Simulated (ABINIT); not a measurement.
# The band structure of KCl

Sylvite (KCl) in the cubic space group Fm3̄m, with a = 6.293 Å. These bands were computed with PBE in ABINIT (a plane-wave cutoff of 898 eV). Dots are the computed points. Zero is the top of the valence band.

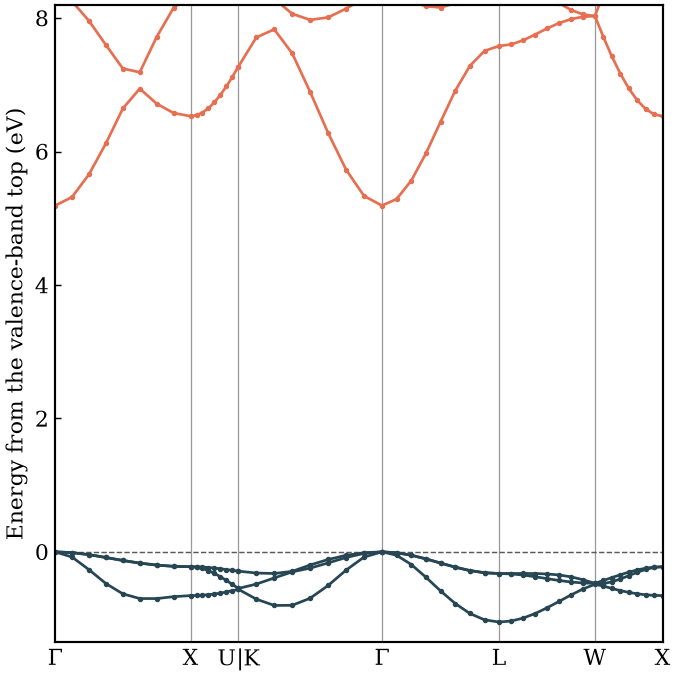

Both band edges lie at Γ on this path. The smallest gap on the path, 5.19 eV, is a vertical one to within 0.01 eV. The uppermost set of filled bands, three in number, spans 1.1 eV on these lines. Gaps from PBE tend to fall short of measured ones, often by a third or more.

| point | highest filled (eV) | lowest empty (eV) | difference (eV) |
| --- | --- | --- | --- |
| Γ | 0.00 | 5.19 | 5.19 |
| X | −0.22 | 6.53 | 6.75 |
| U | −0.29 | 7.27 | 7.56 |
| K | −0.29 | 7.27 | 7.56 |
| L | −0.32 | 7.58 | 7.91 |
| W | −0.47 | 8.03 | 8.50 |

Wall times in the study that this comes from, which may hold more runs than are used here (ABINIT, PBE, KCl, 2 atoms, cutoff 33 Ha), all on 4 MPI ranks of Arm Neoverse V1, shared host:

| run | k-mesh | wall time |
| --- | --- | --- |
| SCF | 6×6×6 | 11 s |
| bands | – | 21 s |

Each time is that of one step. Some steps read the files of earlier runs, which need not all be listed here.
